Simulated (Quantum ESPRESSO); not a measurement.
# Neighbours in BaTiO₃, shell by shell

BaTiO₃ in the cubic space group Pm3̄m, with a = 3.978 Å. Cell and atoms were relaxed with PBEsol in Quantum ESPRESSO.

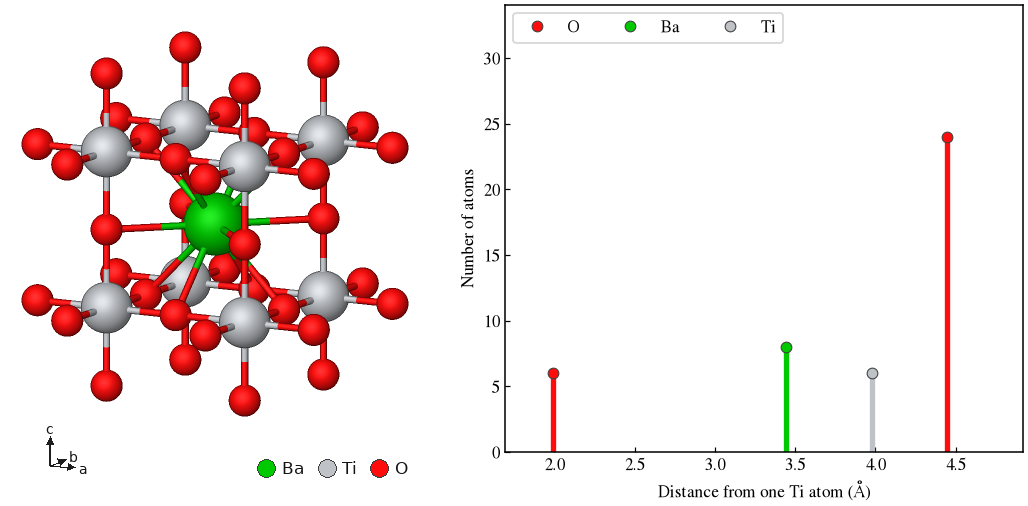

Counting outward from one Ti, the atoms come in shells: 6 O at 1.99 Å, 8 Ba at 3.45 Å, 6 Ti at 3.98 Å and 24 O at 4.45 Å. A pair distribution function has its peaks at these distances, each broadened by the atoms' motion. The nearest other Ti atoms lie 3.98 Å away, 2.00 times as far as the first shell.

| distance (Å) | element | atoms |
| --- | --- | --- |
| 1.989 | O | 6 |
| 3.445 | Ba | 8 |
| 3.978 | Ti | 6 |
| 4.448 | O | 24 |

Run time: 62 s on 4 MPI ranks of Arm Neoverse V1, shared host (Quantum ESPRESSO's pw.x, cell relaxation, PBEsol, BaTiO3, 5 atoms, k-mesh 8×8×8, cutoff 612.3 eV).

[This study's Quantum ESPRESSO runs used version 7.5.]
